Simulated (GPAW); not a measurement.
# A GW chain in GPAW: KF (Pm-3m), part 2 of 2

How does a plane-wave GW calculation on KF (Pm-3m) run from the first input to the gap?

GPAW 26.7.0; LDA and many-body steps on it, plane waves. Known limits of the many-body steps: not at the basis limit; coarse k mesh.

So far. Step 3 (Bands along the symmetry lines): The gap is 5.916 eV, as in the run before at this level. Step 4 (Empty states on the mesh, 4×4×4 mesh, 320 bands): On this mesh the gap is 5.916 eV.

### 5. Screening and self-energy, 4×4×4 mesh, 144 bands, screening to 150 eV

G0W0 replaces the xc potential by the self-energy, built once from these orbitals. Only a window of levels is corrected, while the sums run over the empty bands that the input names.

This step: G0W0 on LDA, plane waves, PAW.

The input, run.py:

```python
import json
import numpy as np
from gpaw.mpi import world
from gpaw.response.g0w0 import G0W0

gw = G0W0('full.gpw',
    filename='gw',
    kpts=[0, 7],
    bands=(6, 10),
    ecut=150,
    nbands=144,
    integrate_gamma='WS',
    ppa=True)
gw.calculate()
res = {mode: {k: v for k, v in r.items() if k != 'sigma_eskwn'}
       for mode, r in gw.all_results.items()}

if world.rank == 0:
    with open('result.json', 'w') as f:
        json.dump(res, f, default=lambda x: x.tolist())
```

Started as:

```
mpirun -n 4 gpaw python run.py
```

Numbers of over 12 decimals in the logs are rounded to 6 here.

Log:

```text
Using integrator: PointIntegrator
FrequencyGridDescriptor(from 0.000+0.000j to 0.000+27.211j eV, 2 points)
Nonperiodic BCs:  [False False False]
Using integrator: PointIntegrator
FrequencyGridDescriptor(from 0.000+0.000j to 0.000+27.211j eV, 2 points)
Nonperiodic BCs:  [False False False]
  ___  _ _ _
 |   || | | |
 | | || | | |
 |__ ||_____|
 |___|

BZ k-points: Symmetries present (total): 48

  [... matrices ...]
64 k-points: 4 x 4 x 4 Monkhorst-Pack grid + [1/8,1/8,1/8]
10 k-points in the irreducible part of the Brillouin zone
       k-points in crystal coordinates                weights
   0:     0.00000000    0.00000000    0.00000000          1/64
   1:     0.25000000    0.00000000    0.00000000          6/64
   2:     0.25000000    0.25000000    0.00000000         12/64
   3:     0.25000000    0.25000000    0.25000000          8/64
   4:     0.50000000    0.00000000    0.00000000          3/64
   5:     0.50000000    0.25000000    0.00000000         12/64
   6:     0.50000000    0.25000000    0.25000000         12/64
   7:     0.50000000    0.50000000    0.00000000          3/64
   8:     0.50000000    0.50000000    0.25000000          6/64
   9:     0.50000000    0.50000000    0.50000000          1/64

Distributing spins, k-points and bands (1 x 2 x 4) over 4 processes
Number of blocks: 1

Quasi particle states:
k-points (IBZ indices): [0, 7]
Band range: (6, 10)
  [... matrices ...]
Computational parameters:
Plane wave cut-off: 150 eV
Number of bands: 144
Coulomb cutoff: None
Broadening: 0.1 eV

fxc modes: GW
Kernel: RPA
Using Godby-Needs plasmon-pole approximation:
  Fitting energy: i*E0, E0 = 1.000 Hartree
Summing all q:

Calculating screened Coulomb potential
No Coulomb truncation
FrequencyGridDescriptor(from 0.000+0.000j to 0.000+27.211j eV, 2 points)
Removing empty qpoint cache files...

Calculating chi0 body with:
    Ground state adapter containing:
    Number of spins: 1
    Number of kpoints: 64
    Number of irreducible kpoints: 10
    Number of completely occupied states: 8
    Number of partially occupied states: 8
    Occupied states memory: 0.9765625 M / cpu

    Linear response parametrization:
    q_c: [0.0, 0.0, 0.0]
    Number of frequency points: 2
    Planewave cutoff: 150.0
    Number of bands: 144
    Number of planewaves: 147
    Broadening (eta): 1e-06
    comm.size: 4
    kncomm.size: 4
    blockcomm.size: 1

    Memory estimate of potentially large arrays:
        chi0_wGG: 0.659454 M / cpu
Integrating chi0 body.

Symmetries of q_c:
    Direct symmetries (Uq -> q): 48
    Indirect symmetries (TUq -> q): 0
In total 48 allowed symmetries.

  [... matrices ...]
10 groups of equivalent kpoints. 84.375% reduction.

Integral kind: response function
Integrating chi0 head and wings.

Symmetries of q_c:
    Direct symmetries (Uq -> q): 48
    Indirect symmetries (TUq -> q): 0
In total 48 allowed symmetries.

  [... matrices ...]
10 groups of equivalent kpoints. 84.375% reduction.

Integral kind: response function wings

Calculating chi0 body with:
    Ground state adapter containing:
    Number of spins: 1
    Number of kpoints: 64
    Number of irreducible kpoints: 10
    Number of completely occupied states: 8
    Number of partially occupied states: 8
    Occupied states memory: 0.9765625 M / cpu

    Linear response parametrization:
[... the further q-points ...]

Results:
f:      Occupation numbers
eps:     KS-eigenvalues [eV]
vxc:     KS vxc [eV]
exx:     Exact exchange [eV]
sigma:   Self-energies [eV]
dsigma:  Self-energy derivatives
Z:       Renormalization factors
qp:      QP-energies [eV]

k-point 0 (0): (0.000, 0.000, 0.000)                GW
band       f     eps     vxc     exx   sigma  dsigma       Z      qp
                                                                   GW
   6   1.000   0.172 -23.293 -30.664   4.882  -0.253   0.798  -1.815
   7   1.000   0.172 -23.293 -30.665   4.882  -0.253   0.798  -1.816
   8   0.000   6.140 -11.158  -6.051  -3.151  -0.127   0.888   7.877
   9   0.000   8.313 -11.299  -5.111  -3.265  -0.126   0.888  10.908

k-point 1 (7): (0.500, 0.500, 0.000)                GW
band       f     eps     vxc     exx   sigma  dsigma       Z      qp
                                                                   GW
   6   1.000  -0.407 -22.183 -29.555   4.722  -0.248   0.801  -2.529
   7   1.000   0.224 -23.379 -30.805   4.940  -0.254   0.797  -1.758
   8   0.000   8.487 -11.804  -5.797  -3.202  -0.128   0.886  10.974
   9   0.000   8.955 -11.423  -5.243  -3.376  -0.128   0.887  11.443
```

Wall time 22 s (4 MPI ranks of Arm Neoverse V2, shared host); peak memory 1.1 GiB; 89 s of CPU time.

This step gave:

```yaml
g0w0_gap_on_the_points_computed: 9.635 eV
least_direct_g0w0_gap_on_the_computed_points: 9.692 eV
z_at_the_valence_top: 0.7973
z_at_the_conduction_bottom: 0.8876
starting_gap_on_the_mesh: 5.916 eV
k_of_the_valence_top: 0.5, 0.5, 0
k_of_the_conduction_bottom: 0, 0, 0
```

The gap on the mesh goes from 5.92 eV to 9.64 eV, a correction of +3.72 eV.

Limits: finite bands, cutoff and mesh; coarse k mesh. v1 is the top filled band, c1 the lowest empty one. Levels before and after the correction, in eV, zero at the valence-band top of each column:

|  | conduction bottom | valence top |
| --- | --- | --- |
| Kohn-Sham | 5.92 | 0.00 |
| G0W0 | 9.64 | 0.00 |

|  | level | energy (eV) |
| --- | --- | --- |
| Kohn-Sham | Γ v2-v1 | -0.052 |
| Kohn-Sham | Γ c1 | 5.916 |
| Kohn-Sham | Γ c2 | 8.089 |
| Kohn-Sham | (0.5 0.5 0) v2 | -0.631 |
| Kohn-Sham | (0.5 0.5 0) v1 | 0.000 |
| Kohn-Sham | (0.5 0.5 0) c1 | 8.263 |
| Kohn-Sham | (0.5 0.5 0) c2 | 8.731 |
| G0W0 | Γ v2-v1 | -0.056 |
| G0W0 | Γ c1 | 9.635 |
| G0W0 | Γ c2 | 12.667 |
| G0W0 | (0.5 0.5 0) v2 | -0.771 |
| G0W0 | (0.5 0.5 0) v1 | 0.000 |
| G0W0 | (0.5 0.5 0) c1 | 12.732 |
| G0W0 | (0.5 0.5 0) c2 | 13.201 |

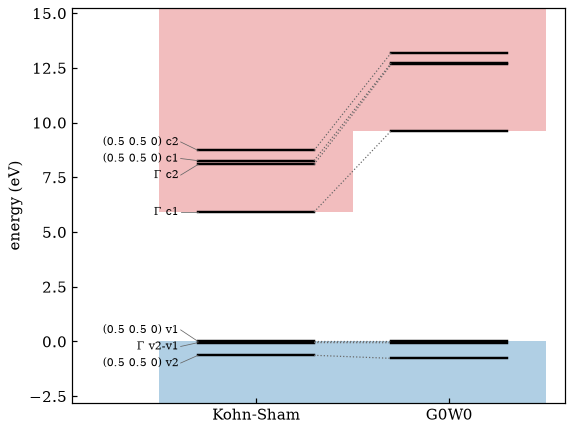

Levels before and after the correction. Shaded: valence and conduction bands.

### 6. Where the time went

Times are wall times on 4 MPI ranks of Arm Neoverse V2, shared host, good to a factor of about two.

| step | time | share | memory (GiB) |
| --- | --- | --- | --- |
| ground state | 4 s | 10 % | 0.55 |
| bands along the symmetry lines | 4.2 s | 11 % | 0.64 |
| empty states on the mesh | 7.5 s | 20 % | 1.0 |
| screening and self-energy | 22 s | 59 % | 1.1 |

### 7. What came out

```
LDA gap              : 5.92 eV, indirect
G0W0 gap on the mesh : 9.64 eV
GW settings          : 4×4×4 mesh, 144 bands, screening to 150 eV, Godby-Needs plasmon pole
known limits         : not at the basis limit; coarse k mesh
```

In words: G0W0 moves the gap on the mesh from 5.92 eV to 9.64 eV (+3.72 eV), with Z of 0.80 and 0.89 at the edges. Only 2 of the mesh's irreducible points were corrected, so a valley elsewhere could overtake. The dearest step here is «screening and self-energy». Bands and cutoff are finite, so the gap is not at the basis limit. The miss can reach some tenths of an eV and take either sign; the mesh is an error of its own. These stock PAW sets were not made for GW. In the G0W0 run levels were corrected at 2 k points alone, so a gap called «on the mesh» is the least over those, and an edge elsewhere would be missed. The 4×4×4 mesh is coarse for this cell, which bears on the long-range parts of exchange and screening.

[Paths, hosts, dates, memory and timing lines, banners, echoed tables and standing remarks are left out of the program output.]

[Logs are printed without paths, hosts, clocks, repeated set-up lines and the standing remarks that a program may print on its own settings, such as how far it seeks lower states.]

[Runs of the session that timed out or met a known fault of the program may be left out.]

[Hosts, paths, dates, database ids (printed as entryN), source tags and the programs' standing remarks are cut or masked in the printed files.]
